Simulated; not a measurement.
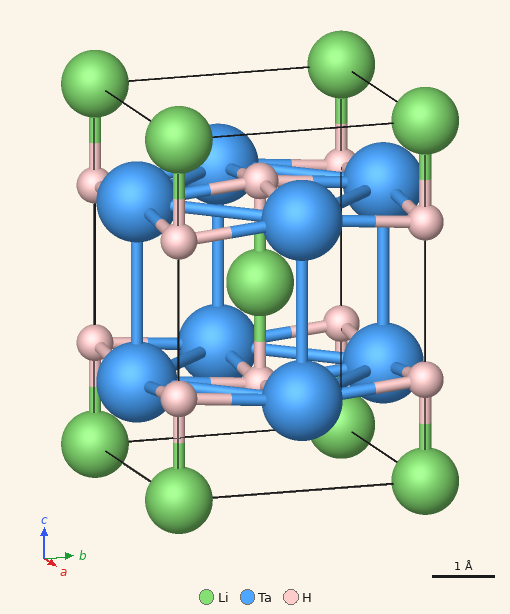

Shown here is a ball-and-stick view of the crystal, taken slightly off an axis. Lines trace the edges of the conventional unit cell. Cell: a = 4.25 Å, b = 4.25 Å, c = 6.04 Å, α = 90.00°, β = 90.00°, γ = 90.00°.

The structure comes from a structure type filled with these elements by a generator (whether the compound takes this form wasn't checked). Earlier steps of the study may have refined or changed the cell and positions. The program was used for an electronic-structure calculation on it.

> Describe the arrangement of the atoms.

Formula: LiTa2H2. It is body-centred tetragonal, space group I4/mmm (No. 139). Atoms per cell: 10 (2 Li, 4 Ta, 4 H). Around each Li lie two H in a linear arrangement at about 1.7 Å. Each H has four Ta and one Li in a distorted square pyramidal arrangement (about 2.1 Å to Ta, 1.7 Å to Li). The bonds build a three-dimensional framework.

Level of theory and settings: unnamed code, DFT PBE, scalar-relativistic, plane waves, PAW, cutoff 420 eV, k-points about 0.17 Å⁻¹ apart, Gaussian smearing of 0.1 eV, no spin polarisation.

> How large a gap does the method give, if there is one?

A metal: bands cross the Fermi level.

> Give the Bader charge of each element.

Li +0.75 e; Ta +0.19 e; H -0.57 e.

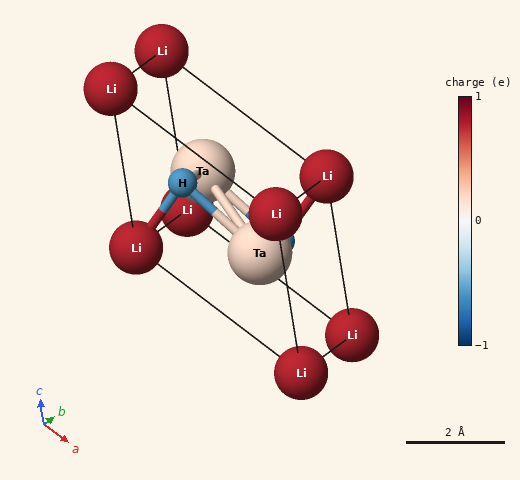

The atoms coloured by those charges. The run's cell of 5 atoms is drawn in a reduced setting, so axes and origin can differ from the first picture.

> Do the forces and the stress vanish for this geometry?

Yes. All forces vanish to within 0.01 eV/Å. The pressure is 0.0 GPa, close to zero.

Time and hardware: the PBE single point behind this (5 atoms in its input) needed 1.7 min (wall time) on one thread of Arm Neoverse V1, with a peak memory of 0.52 GiB. Launch command: `dft run input.yaml --threads 1 --pin off --max-ram 2048MiB --backend cpu --events-out ev --progress --plain --runs-dir out`. The host was shared with other jobs. The program was a development build.
